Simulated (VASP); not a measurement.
# MnSi with PBEsol + D3(BJ) + U: from relaxation to properties, part 8 of 11

What structure and properties does PBEsol + D3(BJ) + U give MnSi, and how near are they to the measured ones? The start is a cell from a database of measured crystal structures.

VASP 6.6.1; PBEsol with D3(BJ), DFT+U (Mn d 5 eV), spin-polarised from a ferromagnetic start; plane waves and PAW (Mn_pv, Si).

Still holding for the runs below: The magnetic state follows from one typed start and may not be the lowest. The k-mesh is coarse for a metal. A U on the itinerant d states of such a compound is hard to justify; it moves the bands at the Fermi level and favours large moments.

So far, moment of the cell, from the last line of the log (μB): step 2 (relaxing cell and atoms (PBEsol + D3(BJ) + U)) 15.3; step 3 (second relaxation) 15.2; step 5 (band structure (PBEsol + D3(BJ) + U)) 15.2; step 6 (total and projected DOS (PBEsol + D3(BJ) + U)) 15.1.

The database entry behind the starting cell differs from later determinations by our own check (0.1 to 0.3 % short, probably kX units), so it need not match the best structure at ambient conditions.

### 8. Volume scan with PBEsol + D3(BJ) + U

An equation of state needs energies on both sides of the minimum, all on one mesh and cutoff.

File INCAR:

```
SYSTEM = MnSi
PREC = Accurate
ENCUT = 400
EDIFF = 1E-06
NELM = 100
ISMEAR = 0
SIGMA = 0.05
LREAL = .FALSE.
ALGO = Normal
GGA = PS
IVDW = 12
NBANDS = 56
ISPIN = 2
MAGMOM = 4.054 4.054 4.054 4.054 -0.135 -0.135 -0.135 -0.135
LDAU = .TRUE.
LDAUTYPE = 2
LDAUL = 2 -1
LDAUU = 5 0
LDAUJ = 0 0
LDAUPRINT = 1
LASPH = .TRUE.
LMAXMIX = 4
LORBIT = 11
LWAVE = .FALSE.
LCHARG = .FALSE.
KPAR = 4
ISIF = 2
```

File POSCAR:

```
MnSi
1.0
    4.8181438691      0.0000000000      0.0000000000
    0.0000000000      4.8181438691      0.0000000000
    0.0000000000      0.0000000000      4.8181438691
Mn Si
4 4
Direct
    0.1474344538      0.1474344538      0.1474344538
    0.3525655462      0.8525655462      0.6474344538
    0.6474344538      0.3525655462      0.8525655462
    0.8525655462      0.6474344538      0.3525655462
    0.8459771784      0.8459771784      0.8459771784
    0.6540228216      0.1540228216      0.3459771784
    0.3459771784      0.6540228216      0.1540228216
    0.1540228216      0.3459771784      0.6540228216
```

File KPOINTS:

```
Automatic mesh
0
Gamma
5 5 5
0 0 0
```

PAW data sets: Mn_pv and Si (PBE family, release 64).

The run is started by

```console
$ mpirun -np 4 vasp_std
```

Log:

```text
[... set-up lines as in an earlier step ...]
 entering main loop
       N       E                     dE             d eps       ncg     rms          rms(c)
DAV:   1     0.693969259192E+03    0.69397E+03   -0.30348E+04  2536   0.115E+03
DAV:   2    -0.278746295859E+01   -0.69676E+03   -0.65468E+03  2464   0.377E+02
DAV:   3    -0.497915267277E+02   -0.47004E+02   -0.45167E+02  2712   0.110E+02
DAV:   4    -0.508130538459E+02   -0.10215E+01   -0.10170E+01  2832   0.158E+01
DAV:   5    -0.508289449595E+02   -0.15891E-01   -0.15889E-01  2688   0.218E+00    0.287E+01
DAV:   6    -0.516178143372E+02   -0.78887E+00   -0.46087E+01  2664   0.586E+01    0.326E+01
DAV:   7    -0.486748940363E+02    0.29429E+01   -0.11730E+01  2640   0.300E+01    0.119E+01
DAV:   8    -0.489953730474E+02   -0.32048E+00   -0.90500E-01  3152   0.461E+00    0.690E+00
DAV:  10    -0.489868516617E+02   -0.86850E-01   -0.79339E-02  2816   0.183E+00    0.176E+00
DAV:  11    -0.489970326575E+02   -0.10181E-01   -0.33839E-02  3088   0.997E-01    0.377E-01
DAV:  12    -0.489976599057E+02   -0.62725E-03   -0.33722E-03  2696   0.264E-01    0.206E-01
DAV:  13    -0.489977490208E+02   -0.89115E-04   -0.25524E-04  2808   0.599E-02    0.885E-02
DAV:  14    -0.489977512100E+02   -0.21892E-05   -0.51900E-05  2816   0.377E-02    0.505E-02
DAV:  15    -0.489977449401E+02    0.62699E-05   -0.19803E-05  2608   0.247E-02    0.353E-02
DAV:  16    -0.489977532477E+02   -0.83076E-05   -0.50648E-06  2600   0.144E-02    0.188E-02
DAV:  17    -0.489977559159E+02   -0.26681E-05   -0.37729E-06  2496   0.101E-02    0.400E-03
DAV:  18    -0.489977561780E+02   -0.26212E-06   -0.37089E-07  1424   0.336E-03
   1 F= -.51618348E+02 E0= -.51615121E+02  d E =-.645395E-02  mag=    13.9328
```

Run time: 44 s. Hardware: 4 MPI ranks of Intel Xeon Platinum 8488C (Sapphire Rapids), shared host; peak memory 0.99 GiB.

Parts of OUTCAR (step 8):

```text
   ENCUT  =  400.0 eV  29.40 Ry    5.42 a.u.   7.86  7.86  7.86*2*pi/ulx,y,z

   NELECT =      68.0000    total number of electrons

atom =   1  type =  1  l = 2

 onsite density matrix

spin component  1

  0.8948 -0.0081 -0.0022 -0.0081  0.0005
 -0.0081  0.8948  0.0007 -0.0081 -0.0021
 -0.0022  0.0007  0.8850  0.0015 -0.0000
 -0.0081 -0.0081  0.0015  0.8948  0.0016
  0.0005 -0.0021 -0.0000  0.0016  0.8850

spin component  2

  0.1106  0.0073 -0.0051  0.0073  0.0077
  0.0073  0.1106 -0.0041  0.0073 -0.0083
 -0.0051 -0.0041  0.1339  0.0093  0.0000
  0.0073  0.0073  0.0093  0.1106  0.0006
  0.0077 -0.0083  0.0000  0.0006  0.1339

 occupancies and eigenvectors

  o =  0.0995  v =  0.0000  0.0000  0.0000  0.0000  0.0000 -0.3673 -0.4077 -0.3122  0.7750 -0.0287      0.0000  0.0000  0.0000  0.0000  0.0000  0.0000  0.0000  0.0000  0.0000  0.0000
  o =  0.0995  v =  0.0000  0.0000  0.0000  0.0000  0.0000  0.6828 -0.6595  0.0287 -0.0233 -0.3122      0.0000  0.0000  0.0000  0.0000  0.0000  0.0000  0.0000  0.0000  0.0000  0.0000
  o =  0.1253  v =  0.0000  0.0000  0.0000  0.0000  0.0000  0.5774  0.5774  0.0000  0.5774 -0.0000      0.0000  0.0000  0.0000  0.0000  0.0000  0.0000  0.0000  0.0000  0.0000  0.0000
  o =  0.1377  v =  0.0000  0.0000  0.0000  0.0000  0.0000  0.1458  0.1094 -0.9494 -0.2552  0.0194      0.0000  0.0000  0.0000  0.0000  0.0000  0.0000  0.0000  0.0000  0.0000  0.0000
  o =  0.1377  v =  0.0000  0.0000  0.0000  0.0000  0.0000 -0.2105  0.2315 -0.0194 -0.0210 -0.9494      0.0000  0.0000  0.0000  0.0000  0.0000  0.0000  0.0000  0.0000  0.0000  0.0000
  o =  0.8785  v =  0.5774  0.5774 -0.0000  0.5774  0.0000  0.0000  0.0000  0.0000  0.0000  0.0000      0.0000  0.0000  0.0000  0.0000  0.0000  0.0000  0.0000  0.0000  0.0000  0.0000
  o =  0.8846  v = -0.1125  0.0195 -0.9797  0.0930 -0.1363  0.0000  0.0000  0.0000  0.0000  0.0000      0.0000  0.0000  0.0000  0.0000  0.0000  0.0000  0.0000  0.0000  0.0000  0.0000
  o =  0.8846  v = -0.0424  0.1186 -0.1363 -0.0762  0.9797  0.0000  0.0000  0.0000  0.0000  0.0000      0.0000  0.0000  0.0000  0.0000  0.0000  0.0000  0.0000  0.0000  0.0000  0.0000
  o =  0.9033  v =  0.3114 -0.8010 -0.0254  0.4897  0.1450  0.0000  0.0000  0.0000  0.0000  0.0000      0.0000  0.0000  0.0000  0.0000  0.0000  0.0000  0.0000  0.0000  0.0000  0.0000
  o =  0.9033  v = -0.7452  0.1029  0.1450  0.6422  0.0254  0.0000  0.0000  0.0000  0.0000  0.0000      0.0000  0.0000  0.0000  0.0000  0.0000  0.0000  0.0000  0.0000  0.0000  0.0000

atom =   2  type =  1  l = 2

 onsite density matrix

spin component  1

  0.8948  0.0081 -0.0022  0.0081  0.0005
  0.0081  0.8948 -0.0007 -0.0081  0.0021
 -0.0022 -0.0007  0.8850 -0.0015  0.0000
  0.0081 -0.0081 -0.0015  0.8948 -0.0016
  0.0005  0.0021  0.0000 -0.0016  0.8850

spin component  2

  0.1106 -0.0073 -0.0051 -0.0073  0.0077
 -0.0073  0.1106  0.0041  0.0073  0.0083
 -0.0051  0.0041  0.1339 -0.0093 -0.0000
 -0.0073  0.0073 -0.0093  0.1106 -0.0006
  0.0077  0.0083 -0.0000 -0.0006  0.1339

 occupancies and eigenvectors

  o =  0.0995  v =  0.0000  0.0000  0.0000  0.0000  0.0000  0.0922  0.7128 -0.2389 -0.6206 -0.2031      0.0000  0.0000  0.0000  0.0000  0.0000  0.0000  0.0000  0.0000  0.0000  0.0000
  o =  0.0995  v =  0.0000  0.0000  0.0000  0.0000  0.0000  0.7698  0.3051  0.2031  0.4648 -0.2389      0.0000  0.0000  0.0000  0.0000  0.0000  0.0000  0.0000  0.0000  0.0000  0.0000
  o =  0.1253  v =  0.0000  0.0000  0.0000  0.0000  0.0000  0.5774 -0.5774  0.0000 -0.5774 -0.0000      0.0000  0.0000  0.0000  0.0000  0.0000  0.0000  0.0000  0.0000  0.0000  0.0000
  o =  0.1377  v =  0.0000  0.0000  0.0000  0.0000  0.0000  0.1182 -0.1376 -0.9443  0.2558 -0.1000      0.0000  0.0000  0.0000  0.0000  0.0000  0.0000  0.0000  0.0000  0.0000  0.0000
  o =  0.1377  v =  0.0000  0.0000  0.0000  0.0000  0.0000 -0.2271 -0.2159  0.1000 -0.0112 -0.9443      0.0000  0.0000  0.0000  0.0000  0.0000  0.0000  0.0000  0.0000  0.0000  0.0000
[...]
o =  0.0995  v =  0.0000  0.0000  0.0000  0.0000  0.0000  0.7649 -0.4921 -0.1282  0.2728  0.2862      0.0000  0.0000  0.0000  0.0000  0.0000  0.0000  0.0000  0.0000  0.0000  0.0000
  o =  0.0995  v =  0.0000  0.0000  0.0000  0.0000  0.0000 -0.1267 -0.5991  0.2862 -0.7258  0.1282      0.0000  0.0000  0.0000  0.0000  0.0000  0.0000  0.0000  0.0000  0.0000  0.0000
  o =  0.1253  v =  0.0000  0.0000  0.0000  0.0000  0.0000 -0.5774 -0.5774 -0.0000  0.5774  0.0000      0.0000  0.0000  0.0000  0.0000  0.0000  0.0000  0.0000  0.0000  0.0000  0.0000
  o =  0.1377  v =  0.0000  0.0000  0.0000  0.0000  0.0000 -0.1433 -0.1121 -0.9495 -0.2554  0.0081      0.0000  0.0000  0.0000  0.0000  0.0000  0.0000  0.0000  0.0000  0.0000  0.0000
  o =  0.1377  v =  0.0000  0.0000  0.0000  0.0000  0.0000  0.2122 -0.2302 -0.0081 -0.0180 -0.9495      0.0000  0.0000  0.0000  0.0000  0.0000  0.0000  0.0000  0.0000  0.0000  0.0000
  o =  0.8785  v =  0.5774  0.5774  0.0000 -0.5774  0.0000  0.0000  0.0000  0.0000  0.0000  0.0000      0.0000  0.0000  0.0000  0.0000  0.0000  0.0000  0.0000  0.0000  0.0000  0.0000
  o =  0.8846  v =  0.1166 -0.0330 -0.9888  0.0836 -0.0224  0.0000  0.0000  0.0000  0.0000  0.0000      0.0000  0.0000  0.0000  0.0000  0.0000  0.0000  0.0000  0.0000  0.0000  0.0000
  o =  0.8846  v =  0.0292 -0.1156 -0.0224 -0.0864  0.9888  0.0000  0.0000  0.0000  0.0000  0.0000      0.0000  0.0000  0.0000  0.0000  0.0000  0.0000  0.0000  0.0000  0.0000  0.0000
  o =  0.9033  v =  0.1927  0.5829  0.0658  0.7755  0.1317  0.0000  0.0000  0.0000  0.0000  0.0000      0.0000  0.0000  0.0000  0.0000  0.0000  0.0000  0.0000  0.0000  0.0000  0.0000
  o =  0.9033  v = -0.7843  0.5590 -0.1317 -0.2253  0.0658  0.0000  0.0000  0.0000  0.0000  0.0000      0.0000  0.0000  0.0000  0.0000  0.0000  0.0000  0.0000  0.0000  0.0000  0.0000

 E-fermi :   9.5955

 spin component 1
 k-point     1 :       0.0000    0.0000    0.0000
  band No.  band energies     occupation
    ...
     35       6.0240      1.00000
     36       6.0240      1.00000
     37       6.6695      1.00000
     38       6.6695      1.00000
     39       6.6695      1.00000
     40       9.7728      0.00000
     41       9.7728      0.00000
     42       9.7728      0.00000
     43      10.5589      0.00000
     44      10.5589      0.00000
    ...

 k-point     2 :       0.2000    0.0000    0.0000
  band No.  band energies     occupation
    ...
     38       6.6663      1.00000
     39       8.1127      1.00000
     40       8.6822      1.00000
     41       9.0255      1.00000
     42       9.4560      0.99996
     43       9.7499      0.00001
     44      11.0534      0.00000
     45      11.5184      0.00000
     46      11.6025      0.00000
     47      12.0439      0.00000
    ...

 Edisp (eV)   -2.62059

  Total       1.47397     1.47397     1.47397     0.00000    -0.00000     0.00000
  in kB      21.11350    21.11350    21.11350     0.00000    -0.00000     0.00000
  external pressure =       21.11 kB  Pullay stress =        0.00 kB

 POSITION                                       TOTAL-FORCE (eV/Angst)
 -----------------------------------------------------------------------------------
      0.71036      0.71036      0.71036        -0.063360     -0.063360     -0.063360
      1.69871      4.10778      3.11943         0.063360      0.063360     -0.063360
      3.11943      1.69871      4.10778        -0.063360      0.063360      0.063360
      4.10778      3.11943      1.69871         0.063360     -0.063360      0.063360
      4.07604      4.07604      4.07604        -0.044451     -0.044451     -0.044451
      3.15118      0.74210      1.66697         0.044451      0.044451     -0.044451
      1.66697      3.15118      0.74210        -0.044451      0.044451      0.044451
      0.74210      1.66697      3.15118         0.044451     -0.044451      0.044451
 -----------------------------------------------------------------------------------
    total drift:                               -0.000000     -0.000000     -0.000000

  FREE ENERGIE OF THE ION-ELECTRON SYSTEM (eV)
  ---------------------------------------------------
  free  energy   TOTEN  =       -51.6183477829 eV

  energy  without entropy=      -51.6118938337  energy(sigma->0) =      -51.61512081

 magnetization (x)
# of ion       s       p       d       tot
------------------------------------------
    1        0.005   0.003   3.847   3.855
    2        0.005   0.003   3.847   3.855
    3        0.005   0.003   3.847   3.855
    4        0.005   0.003   3.847   3.855
    5       -0.025  -0.159   0.000  -0.184
    6       -0.025  -0.159   0.000  -0.184
    7       -0.025  -0.159   0.000  -0.184
    8       -0.025  -0.159   0.000  -0.184
--------------------------------------------------
tot         -0.077  -0.626  15.387  14.684

[... 5 parts as in an earlier step ...]

[... 16 further parts left out ...]
```

The scan keeps the cell's shape and the fractional positions fixed.

Numbers from this step:

```yaml
scf_cycles: 18
irreducible_k_points: 11
free_energy_toten: -51.6183 eV
energy_at_zero_smearing: -51.6151 eV
fermi_energy: 9.595 eV
pressure: 2.111 GPa
moment_of_the_cell_from_the_last_line_of_the_log: 13.93 μB
```

Spin moment in the PAW sphere by atom:

| atom | spin moment in the PAW sphere (μB) |
| --- | --- |
| Mn1 | 3.85 |
| Mn2 | 3.85 |
| Mn3 | 3.85 |
| Mn4 | 3.85 |
| Si5 | -0.18 |
| Si6 | -0.18 |
| Si7 | -0.18 |
| Si8 | -0.18 |

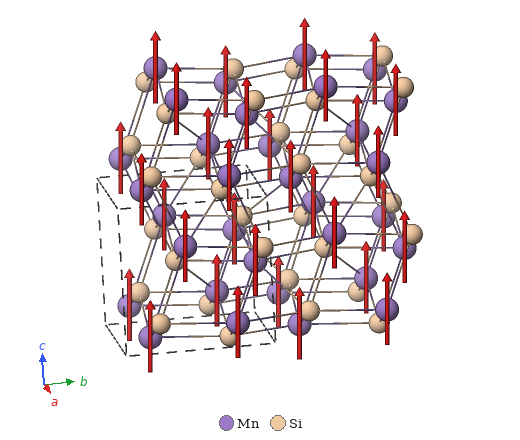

Spin moment in the PAW sphere as arrows, the longest 3.85 μB. Up and down stand for the sign. Arrows give size and sign along the axis of quantisation, drawn up and down the page. 2×2×2 cells are drawn.

Force by atom:

| atom | x (eV/Å) | y (eV/Å) | z (eV/Å) | size |
| --- | --- | --- | --- | --- |
| Mn1 | -0.063 | -0.063 | -0.063 | 0.110 |
| Mn2 | 0.063 | 0.063 | -0.063 | 0.110 |
| Mn3 | -0.063 | 0.063 | 0.063 | 0.110 |
| Mn4 | 0.063 | -0.063 | 0.063 | 0.110 |
| Si5 | -0.044 | -0.044 | -0.044 | 0.077 |
| Si6 | 0.044 | 0.044 | -0.044 | 0.077 |
| Si7 | -0.044 | 0.044 | 0.044 | 0.077 |
| Si8 | 0.044 | -0.044 | 0.044 | 0.077 |

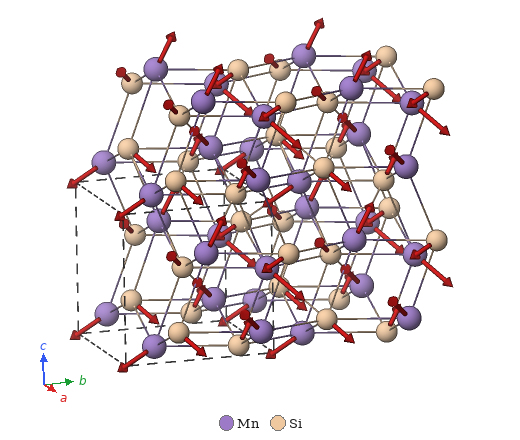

Force as arrows, the longest 0.110 eV/Å. 2×2×2 cells are drawn.

The pressure here is 2.11 GPa.

(Continued in part 9 of 11.)

[Lines on the potential files, build, host, timing and source positions are cut from VASP's logs without a mark.]

[Logs are printed without paths, hosts, clocks, repeated set-up lines and the standing remarks that a program may print on its own settings, such as how far it seeks lower states.]

[Hosts, paths, dates, database ids (printed as entryN), source tags and the programs' standing remarks are cut or masked in the printed files.]

[A measured line is paired with the nearest computed mode of its activity, which favours agreement.]

[In band tables of VASP the shares of atoms and orbitals are scaled to a sum of 1 inside the atoms' spheres.]
